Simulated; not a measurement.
**Single-point calculation of Co**

System: Co (I4₁/amd, 6 atoms in the cell).
Method: DFT PBE, scalar-relativistic, plane waves, PAW, PAW set soft_1, spin-polarised.

The structure derives from a Materials Project entry. Figures and captions count atoms from 1; the log counts them from 0 in places.

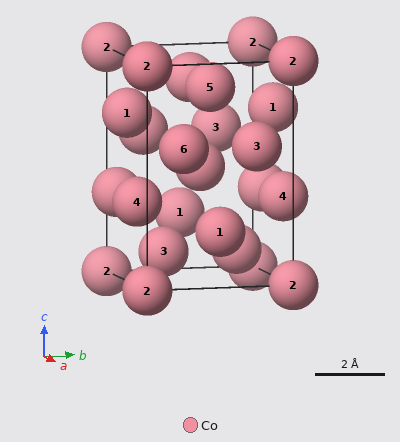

*The structure (spheres-only view of the cell 2 times as large as that of the calculation, set on its symmetry axes, seen slightly off an axis; atoms are numbered from 1 in the order of the input).*

### Input file
```yaml
crystal:
  lattice:
    - [0.0, 3.1105671856, 3.2813373241]
    - [3.1105671856, 0.0, 3.2813373241]
    - [3.1105671856, 3.1105671856, 0.0]
  atoms:
    - { symbol: Co, position: [0.25, 0.25, 0.25], spin: 2.05 }
    - { symbol: Co, position: [0.0, 0.0, 0.0], spin: 2.05 }
    - { symbol: Co, position: [0.625, 0.625, 0.125], spin: 1.96 }
    - { symbol: Co, position: [0.625, 0.125, 0.625], spin: 1.96 }
    - { symbol: Co, position: [0.125, 0.625, 0.625], spin: 1.96 }
    - { symbol: Co, position: [0.625, 0.625, 0.625], spin: 1.96 }
basis:
  ecutwfc: 520.0
kpoints:
  mp_grid: { grid: [12, 12, 12] }
hamiltonian:
  xc: pbe
  pseudopotentials: { kind: paw, paw: { folder: soft_1 } }
scf:
  occupations: { method: gaussian, width: 0.15 }
output:
  forces: true
  stress: true
  eigenvalues: true
  populations: true
  write_density: true
  write_potential: true
  elf: true
  volumetric_format: npy
magnetization:
  spin_polarized: true
```

Hardware: 4 threads of Intel Xeon (Granite Rapids), 32 GiB of memory available, shared host.

Launched with:
```bash
dft run input.yaml --threads 4 --pin off --max-ram 8192MiB --backend cpu --events-out ev --progress --plain --runs-dir out
```

### Log
```
Engine: dft, x86_64-unknown-linux-gnu
Pseudopotentials: kind: paw
Pseudopotential: Co, paw, valence charge 17, recommended cutoff 420 eV (normal), [file]
Functional definition: PBE
  parameter kappa = 0.804
  parameter beta = 0.06672455060314922
  exchange = pbe_x(kappa = kappa, mu = beta*pi^2/3)
  correlation = pbe_c(beta = beta)
Crystal: 6 atoms, lattice volume = 63.498 Å³
Basis set: ecut = 520 eV, 1729 PW (Γ), exchange–correlation on 72×72×72 points (8 copies of the dense FFT grid, shifted against one another)
Bands: 69, of which v1, the nominal top of the filled ones, is band 51 counted from 1 (50 counted from 0)
Symmetry: 16 space group operations
Space group: I41/amd (ITA 141), of the structure as read, at distance tolerance 4.0e-5 Å
Magnetic group: BNS 141.551 (UNI 1211), of the structure as read, at distance tolerance 4.0e-5 Å
k-points: 163 of 1728
Non-local potential: Co, projectors of the file, l = 0: 3, l = 1: 2, l = 2: 3, l = 3: 1
PAW form: soft (Blöchl's): semilocal exchange-correlation on the pseudo side does not see the compensation charge
PAW one-centre angular grid: Co, 590 points (default); XC on 64 Gauss nodes
Initial density: superposition of atomic densities (chi_scale 0.1, normalization cell)
Starting moments: Σ|m| = 11.94 μB on 6 of 6 sites
Initial wavefunctions: pseudopotential atomic-orbital guess
Functional: x = pbe(κ = 0.804, μ = 0.2195149727645171), c = pbe(β = 0.06672455060314922)
SCF iter   1: F=—  HF=-30752.391946 eV  |F-HF|=—  |Δ(HF+E_count)|=         —  Δρ=7.85e-2 (↑3.68e-2 ↓7.85e-2)  dr2=5.32e0  dr2_m=4.48e-1  M=11.007 μB ∫|m|=11.313 μB  β_m=0.30  ethr=3.10e-3  ⟨swp⟩=5.1  Hψ=76071  notcnv=0  defer=110
Mixer restart at iter 1: flushing history
preconditioner: auto → Kerker (q_TF=auto, 2.953 Å⁻¹)  [metal: Δε(μ)=0.004 eV  Ē_g=9.124 eV  σ=0.150 eV  W_gap=0.02  n_scr=26 (ndim 8)  ℏωp=34.2 eV  f_vac=0.000  D(μ)=5.95/eV (n_scr^D=64)]
spin=Collinear: Kerker preconditioning applied to the charge; magnetization (m = ρ↑ − ρ↓) channel mixes plain (no charge-response kernel on spin).
SCF iter   2: F=—  HF=-30750.591126 eV  |F-HF|=—  |Δ(HF+E_count)|=    1.80e0  Δρ=3.20e-2 (↑2.71e-2 ↓3.20e-2)  dr2=7.90e-1  dr2_m=3.39e-1  M=11.046 μB ∫|m|=11.473 μB  β_m=0.34  ethr=3.10e-3  ⟨swp⟩=3.1  Hψ=38747  notcnv=0  defer=2451
SCF iter   3: F=—  HF=-30752.478191 eV  |F-HF|=—  |Δ(HF+E_count)|=    1.89e0  Δρ=2.56e-2 (↑2.56e-2 ↓1.68e-2)  dr2=5.94e-1  dr2_m=1.01e-1  M=10.766 μB ∫|m|=11.312 μB  β_m=0.65  ethr=7.75e-4  ⟨swp⟩=2.0  Hψ=25552  notcnv=0  defer=2453
SCF iter   4: F=—  HF=-30755.189570 eV  |F-HF|=—  |Δ(HF+E_count)|=    2.71e0  Δρ=2.28e-2 (↑1.75e-2 ↓2.28e-2)  dr2=7.59e-1  dr2_m=1.29e-2  M=10.202 μB ∫|m|=10.957 μB  β_m=0.83  ethr=5.82e-4  ⟨swp⟩=2.5  Hψ=36983  notcnv=0  defer=2506
SCF iter   5: F=—  HF=-30755.492770 eV  |F-HF|=—  |Δ(HF+E_count)|=   3.03e-1  Δρ=3.15e-2 (↑1.31e-2 ↓3.15e-2)  dr2=7.72e-1  dr2_m=5.69e-2  M=9.917 μB ∫|m|=10.726 μB  β_m=0.58  ethr=5.82e-4  ⟨swp⟩=2.7  Hψ=36803  notcnv=0  defer=2537
SCF iter   6: F=—  HF=-30755.425546 eV  |F-HF|=—  |Δ(HF+E_count)|=   6.72e-2  Δρ=6.92e-3 (↑3.45e-3 ↓6.92e-3)  dr2=1.54e-2  dr2_m=1.26e-2  M=9.974 μB ∫|m|=10.782 μB  β_m=0.79  ethr=5.82e-4  ⟨swp⟩=2.5  Hψ=34395  notcnv=0  defer=2629
SCF iter   7: F=—  HF=-30755.435492 eV  |F-HF|=—  |Δ(HF+E_count)|=   9.95e-3  Δρ=4.99e-3 (↑1.39e-3 ↓4.99e-3)  dr2=1.96e-2  dr2_m=2.22e-3  M=9.968 μB ∫|m|=10.804 μB  β_m=0.81  ethr=1.51e-5  ⟨swp⟩=2.0  Hψ=34358  notcnv=0  defer=2629
SCF iter   8: F=—  HF=-30755.432514 eV  |F-HF|=—  |Δ(HF+E_count)|=   2.98e-3  Δρ=1.06e-3 (↑3.91e-4 ↓1.06e-3)  dr2=2.68e-4  dr2_m=2.34e-4  M=9.979 μB ∫|m|=10.811 μB  β_m=0.90  ethr=1.51e-5  ⟨swp⟩=2.0  Hψ=27033  notcnv=0  defer=2629
SCF iter   9: F=—  HF=-30755.433248 eV  |F-HF|=—  |Δ(HF+E_count)|=   7.34e-4  Δρ=9.48e-4 (↑2.46e-4 ↓9.48e-4)  dr2=7.05e-4  dr2_m=7.91e-5  M=9.971 μB ∫|m|=10.804 μB  β_m=0.95  ethr=2.63e-7  ⟨swp⟩=2.0  Hψ=37475  notcnv=0  defer=2629
SCF iter  10: F=—  HF=-30755.433275 eV  |F-HF|=—  |Δ(HF+E_count)|=   2.70e-5  Δρ=3.27e-4 (↑2.81e-4 ↓3.27e-4)  dr2=1.18e-4  dr2_m=9.19e-6  M=9.969 μB ∫|m|=10.802 μB  β_m=0.86  ethr=2.63e-7  ⟨swp⟩=2.0  Hψ=30686  notcnv=0  defer=2629
SCF iter  11: F=—  HF=-30755.433250 eV  |F-HF|=—  |Δ(HF+E_count)|=   2.50e-5  Δρ=1.47e-4 (↑2.87e-5 ↓1.47e-4)  dr2=7.88e-6  dr2_m=3.65e-6  M=9.969 μB ∫|m|=10.802 μB  β_m=0.93  ethr=1.16e-7  ⟨swp⟩=2.0  Hψ=31015  notcnv=0  defer=2629
SCF iter  12: F=—  HF=-30755.433255 eV  |F-HF|=—  |Δ(HF+E_count)|=   5.25e-6  Δρ=5.33e-5 (↑7.85e-6 ↓5.33e-5)  dr2=1.49e-6  dr2_m=3.56e-7  M=9.969 μB ∫|m|=10.802 μB  β_m=0.97  ethr=7.73e-9  ⟨swp⟩=2.0  Hψ=28179  notcnv=0  defer=2629
SCF iter  13: F=—  HF=-30755.433255 eV  |F-HF|=—  |Δ(HF+E_count)|=   2.45e-7  Δρ=2.70e-5 (↑5.98e-6 ↓2.70e-5)  dr2=5.55e-7  dr2_m=7.25e-8  M=9.969 μB ∫|m|=10.802 μB  β_m=0.98  ethr=1.47e-9  ⟨swp⟩=1.5  Hψ=25155  notcnv=0  defer=2629
SCF iter  14: F=—  HF=-30755.433255 eV  |F-HF|=—  |Δ(HF+E_count)|=   4.70e-8  Δρ=3.19e-6 (↑1.57e-6 ↓3.19e-6)  dr2=1.40e-8  dr2_m=4.51e-10  M=9.969 μB ∫|m|=10.802 μB  β_m=0.99  ethr=5.44e-10  ⟨swp⟩=1.6  Hψ=24432  notcnv=0  defer=2629
SCF iter  15: F=-30755.433255 eV  HF=-30755.433255 eV  |F-HF|=2.18e-8  |Δ(HF+E_count)|=  2.07e-10  Δρ=5.04e-6 (↑1.20e-6 ↓5.04e-6)  dr2=2.35e-8  dr2_m=2.29e-9  M=9.969 μB ∫|m|=10.802 μB  ethr=1.37e-11  ⟨swp⟩=10.9  Hψ=155865  notcnv=0
SCF 1 converged in 15 iterations: F = -30755.433255 eV  dr2 = 2.35e-8
  greatest PAW one-centre occupation: 1.001 electrons in one spin orbital (limit 2), on the Co atom at site 3 (counted from 0), in its partial waves of l = 1
```

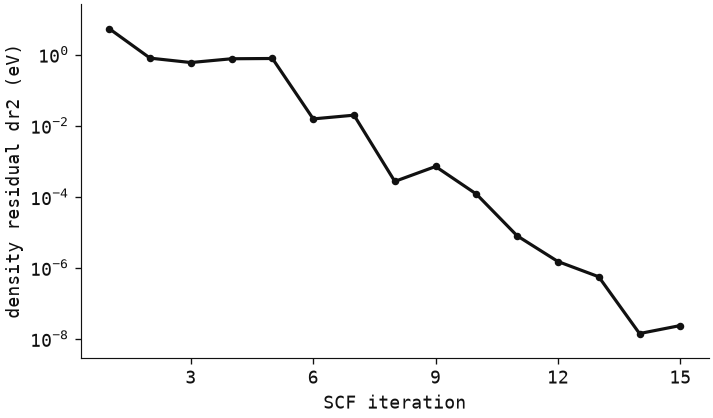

*Convergence of the self-consistent field: density residual dr2 against the SCF iteration.*

The residual comes down, with one marked jump up, by a factor of about 2.5, at step 9.

```
SCF converged after 15 iterations
Magnetization: 9.9690 μB (55.9845 up, 46.0155 down)
Absolute magnetization: 10.8130 μB (∫|ρ↑−ρ↓|, with the PAW one-centre terms)
Spin contamination: 0.1486 ħ² per cell (⟨S²⟩ above its minimum at these occupations)
Per-site moments (μB) at R_I (Å): [(1.7757130199825424, 1.0693394045922202), (1.7757130199825428, 1.0693394045922202), (1.6903761310929684, 0.907295049488072), (1.690376131092967, 0.907295049488072), (1.6903761310929681, 0.907295049488072), (1.6903761310929688, 0.907295049488072)]
Free energy (F): -30755.433255 eV
Harris-Foulkes:  -30755.433255 eV  (|F-HF|=2.18e-8)
Internal energy: -30755.353440 eV  (E = F + TS)
E sigma→0 (E₀):  -30755.393348 eV
Entropy (-TS):   -0.079815 eV (-13.303 meV/atom)
Fermi energy:    19.605984 eV
--- Per-component energies (eV) ---
  E_band       = -1413.732381
  E_kinetic    = 1757.312039
  E_local      = -16053.270759  (includes V_loc(G=0)·N_el)
  E_nonlocal   = 2614.902956
  E_hartree    = 7157.921566
  E_xc         = -555.998304
  E_vxc        = -715.811202  (∫ρ·V_xc dr)
  E_paw        = -9433.524548  (= ΣΔE_a)
  E_vpaw       = -3332.703414  (= ΣTr[D̂ρ^β])
  E_aug_tail   = -0.000440  (compensation charges beyond the density's cutoff)
  E_ewald      = -16242.695948
  E_smearing   = -0.079815  (= −TS)
  E_closure    = -0.000000  (closes the sum)
  Σ components = -30755.433255   (vs F -30755.433255, Δ=0.00e0)
--- Forces (eV/Å), atoms counted from 1 ---
  atom   1  Co    -0.00000000     0.00000000     0.00000000
  atom   2  Co     0.00000000     0.00000000     0.00000000
  atom   3  Co     0.00000000    -0.00000000     0.00000000
  atom   4  Co     0.00000000     0.00000000     0.00000000
  atom   5  Co     0.00000000     0.00000000     0.00000000
  atom   6  Co     0.00000000    -0.00000000    -0.00000000
  max |Σ_I F_I| component: 6.51e-19 eV/Å
--- Stress (GPa, compression-positive) ---
       22.697975       0.000000       0.000000
        0.000000      22.697975       0.000000
        0.000000      -0.000000      13.201670
  P = ⅓ Tr σ = 19.5325 GPa (195.325 kbar)
--- Band table (eV; the first three rows and the last of 326) ---
  k-point 0 ↑: bands = ["-76.9919", "-76.8718", "-76.8496", "-76.8496", "-76.6397", "-76.6314", "-40.7117", "-40.4551", "-40.3300", "-40.3300", "-40.3188", "-40.1954", "-40.0114", "-40.0114", "-39.9708", "-39.9426", "-39.9301", "-39.9148", "-39.9148", "-39.8996", "-39.8996", "-39.8793", "-39.8383", "-39.8383", "10.0548", "12.8520", "14.0979", "14.1354", "14.1354", "14.6211", "14.9034", "14.9034", "15.2012", "15.3596", "16.1361", "16.2750", "16.6519", "16.7583", "16.7583", "16.8946", "16.8997", "16.8997", "17.1787", "17.2473", "17.6999", "17.6999", "17.8389", "18.2463", "18.3490", "18.3490", "18.3728", "18.6310", "19.4152", "19.5507", "19.5507", "20.8447", "22.3862", "22.3862", "22.5596", "26.1841", "26.3380", "26.3380", "26.4414", "27.1405", "27.7727", "28.4888", "29.2597", "30.6427", "30.6427"]
  k-point 1 ↑: bands = ["-76.9902", "-76.8721", "-76.8510", "-76.8497", "-76.6396", "-76.6315", "-40.7034", "-40.4511", "-40.3277", "-40.3264", "-40.3166", "-40.1947", "-40.0159", "-40.0127", "-39.9732", "-39.9465", "-39.9302", "-39.9199", "-39.9156", "-39.8984", "-39.8981", "-39.8808", "-39.8422", "-39.8393", "10.1399", "12.8936", "14.1176", "14.1487", "14.1622", "14.6275", "14.8793", "14.9275", "15.2218", "15.3795", "16.1393", "16.2830", "16.6136", "16.6979", "16.7127", "16.9064", "16.9089", "16.9122", "17.1766", "17.2434", "17.7017", "17.7093", "17.8469", "18.1889", "18.3097", "18.3489", "18.3542", "18.5904", "19.3440", "19.4486", "19.5293", "20.8095", "21.9813", "22.4555", "22.5383", "25.6695", "26.1707", "26.5451", "27.0037", "27.4577", "27.8032", "28.4474", "29.5717", "31.0256", "31.1041"]
  k-point 2 ↑: bands = ["-76.9852", "-76.8734", "-76.8547", "-76.8497", "-76.6394", "-76.6318", "-40.6800", "-40.4392", "-40.3237", "-40.3164", "-40.3062", "-40.1919", "-40.0304", "-40.0178", "-39.9799", "-39.9648", "-39.9357", "-39.9234", "-39.9171", "-39.8960", "-39.8953", "-39.8840", "-39.8509", "-39.8422", "10.3916", "13.0085", "14.1492", "14.2056", "14.2386", "14.6014", "14.8682", "14.9973", "15.2828", "15.4380", "16.1397", "16.2939", "16.5015", "16.5527", "16.5988", "16.9274", "16.9311", "16.9420", "17.1642", "17.2275", "17.7023", "17.7402", "17.8779", "17.9115", "18.2547", "18.3336", "18.3630", "18.4791", "19.1363", "19.1894", "19.5143", "20.3973", "21.4766", "22.5305", "22.5769", "25.1813", "25.8222", "26.5749", "27.5573", "27.9736", "28.0407", "29.2576", "30.4070", "31.9752", "32.1664"]
  k-point 162 ↓: bands = ["-74.8436", "-74.8436", "-74.7568", "-74.7568", "-74.4842", "-74.4842", "-38.5340", "-38.5340", "-38.1570", "-38.1570", "-38.1232", "-38.1232", "-38.1203", "-38.1203", "-38.0314", "-38.0314", "-37.8918", "-37.8918", "-37.7977", "-37.7977", "-37.7937", "-37.7937", "-37.7775", "-37.7775", "13.3963", "13.3963", "15.2678", "15.2678", "16.2393", "16.2393", "16.4009", "16.4009", "16.6588", "16.6588", "17.0526", "17.0526", "17.3249", "17.3249", "17.3439", "17.3439", "17.9658", "17.9658", "19.0952", "19.0952", "19.5132", "19.5132", "19.6208", "19.6208", "20.0065", "20.0065", "20.0945", "20.0945", "20.1010", "20.1010", "20.4310", "20.4310", "22.4330", "22.4330", "23.2368", "23.2368", "32.1052", "32.1052", "32.5712", "32.5712", "32.7556", "32.7556", "33.6358", "33.6358", "33.8988"]
--- Löwdin populations: 6 sites ---
  site symbol       q [e]    m [muB]
     0     Co     16.7241     1.7656
     1     Co     16.7241     1.7656
     2     Co     16.8263     1.6978
     3     Co     16.8263     1.6978
     4     Co     16.8263     1.6978
     5     Co     16.8263     1.6978
  spilling = 0.012224 (of n_electrons = 102.000000)
```

### File populations.tsv
```
# site	symbol	l	j	q_up	q_dn
# orbitals = lowdin
# n_electrons = 102.000000
# spilling = 0.012224
0	Co	0_3S	-	0.999267	0.999353
0	Co	0_4S	-	0.445403	0.466555
0	Co	1_3P	-	2.999174	2.999037
0	Co	2_3D	-	4.800993	3.014279
1	Co	0_3S	-	0.999267	0.999353
1	Co	0_4S	-	0.445403	0.466555
1	Co	1_3P	-	2.999174	2.999037
1	Co	2_3D	-	4.800993	3.014279
2	Co	0_3S	-	0.998396	0.998542
2	Co	0_4S	-	0.482362	0.509643
2	Co	1_3P	-	2.997959	2.997708
2	Co	2_3D	-	4.783302	3.058347
3	Co	0_3S	-	0.998396	0.998542
3	Co	0_4S	-	0.482362	0.509643
3	Co	1_3P	-	2.997959	2.997708
3	Co	2_3D	-	4.783302	3.058347
4	Co	0_3S	-	0.998396	0.998542
4	Co	0_4S	-	0.482362	0.509643
4	Co	1_3P	-	2.997959	2.997708
4	Co	2_3D	-	4.783302	3.058347
5	Co	0_3S	-	0.998396	0.998542
5	Co	0_4S	-	0.482362	0.509643
5	Co	1_3P	-	2.997959	2.997708
5	Co	2_3D	-	4.783302	3.058347
```

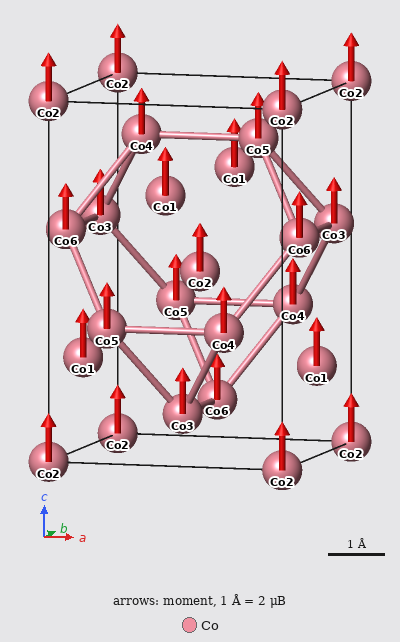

*Magnetic moments of the sites as red arrows (ball-and-stick view of the cell 2 times as large as that of the calculation, set on its symmetry axes, seen slightly off an axis; atoms are numbered from 1 in the order of the input); small moments hardly show. The run is collinear, so the axis drawn is arbitrary.*

Site moments: Co1, Co2 (1.78 μB); Co3, Co4, Co5, Co6 (1.69 μB). They are counted near the atoms and needn't add up to the moment of the cell.

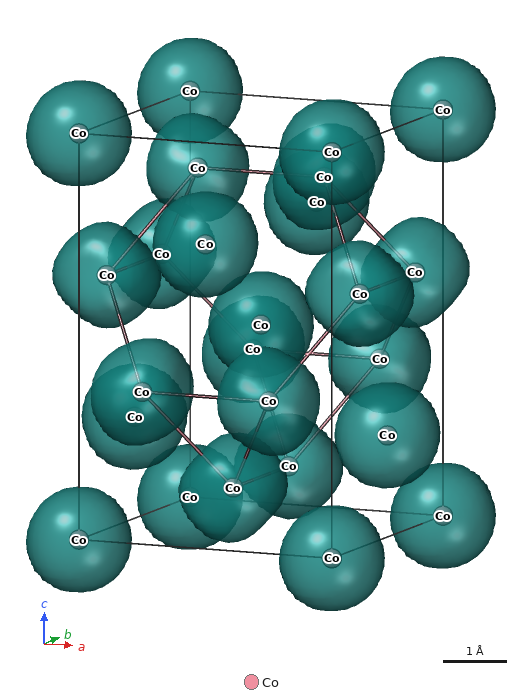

*Isosurface of the magnetisation density (up minus down) at +0.1 e/Å³ (teal), seen slightly off an axis. Sticks mark near contacts. The outline is the cell set on symmetry axes.*

The cell of the calculation (6 atoms) carries 10.0 μB net. The fields are those of the smooth PAW valence density.

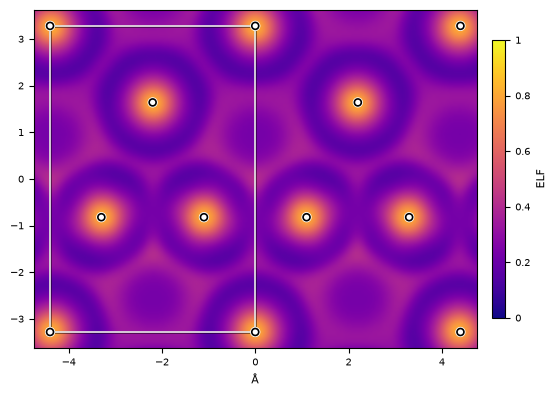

*ELF on the (100) plane of the conventional cell. Circles mark the nuclei in the plane (Co).*

Co–Co (2.20 Å): the ELF is about 0.25 at the midpoint; no shared electron pair. The strong features right at Co lie inside the PAW spheres (semicore, d or f shells) and say nothing about bonding.

### Summary

```tsv
quantity	value
outcome	converged
space group (tolerance 0.01 Å)	I4₁/amd (141)
electrons treated	102
free energy	−30755.4333 eV
Fermi energy	19.606 eV
gap on the k-point mesh	none (metallic)
net moment of the cell	9.97 μB
integrated absolute moment	10.81 μB
pressure	19.53 GPa
largest force (length of the vector)	under 0.001 eV/Å
wall time	29 s (CPU time 1.8 min)
peak memory	1.5 GiB
```

### Remarks

The electronic state found may not be the lowest one. The cell is under a pressure of 19.5 GPa at this level, so it is not at its equilibrium volume.
